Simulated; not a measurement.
# The band structure of Na₂PtH₂

A single layer of Na₂PtH₂ with an oblique cell, 3.4 Å from its lowest to its highest nuclei, with a = 3.667 Å and b = 5.075 Å in the plane at 43.7°. The plot shows bands calculated with the PBE functional (a plane-wave cutoff of 420 eV and 10 × 10 × 1 k-points). Dots are the computed points. Zero is the Fermi level.

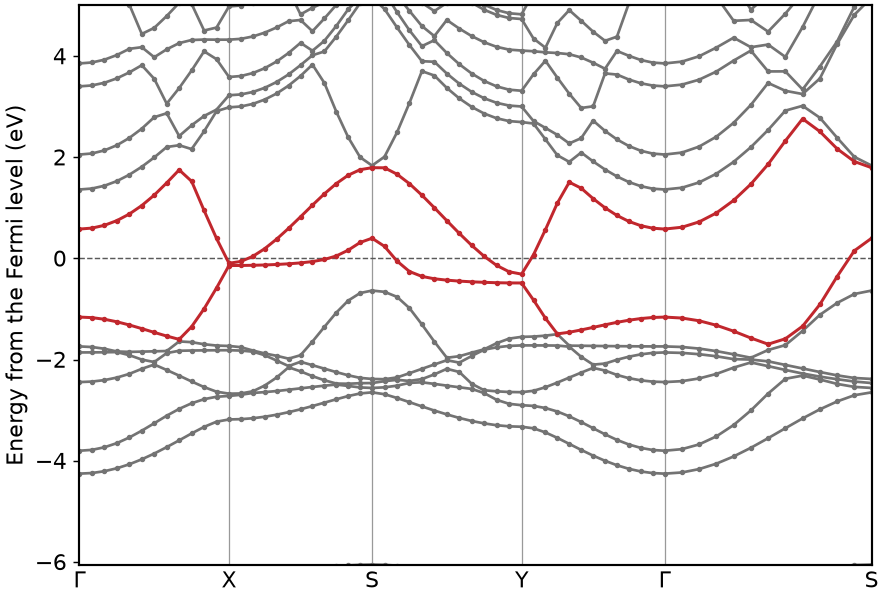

Two bands cross the Fermi level on these lines, so there is no gap. The lowest of them runs from −1.70 eV between Γ and S (about 50 % of the way from Γ) to 0.40 eV at S. Another, higher up, runs from −0.31 eV at Y to 2.76 eV between S and Γ (about 33 % of the way from S). Spin–orbit coupling is left out.

The run (SCF and bands, PBE, Na2H2Pt, 5 atoms, k-mesh 10×10×1, cutoff 420 eV) took 4 s on 4 threads of Intel Xeon Platinum 8488C (Sapphire Rapids), shared host.
